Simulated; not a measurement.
# EuIr₂: which moments are parallel?

EuIr₂ in the cubic space group Fd3̄m. Collinear spins, LDA+U. Arrows show the moments; their direction in space is only a way to draw them. Other atoms are drawn small. Thin lines mark a cell that repeats in the calculation.

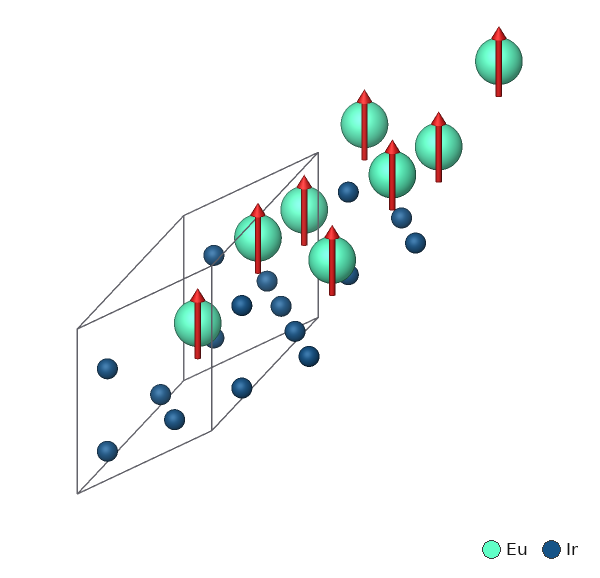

The Eu atoms carry 6.84 μB each, as the program attributes them to the atoms. Weaker moments, up to 0.19 μB on Ir, have no arrow. All Eu moments point the same way: the order is ferromagnetic. One run doesn't tell whether another order has a lower energy.

Measured cost: 11 s on 4 threads of Arm Neoverse V2, shared host (SCF, LDA+U, spin-polarised, EuIr2, 6 atoms, k-mesh 8×8×8, cutoff 420 eV).
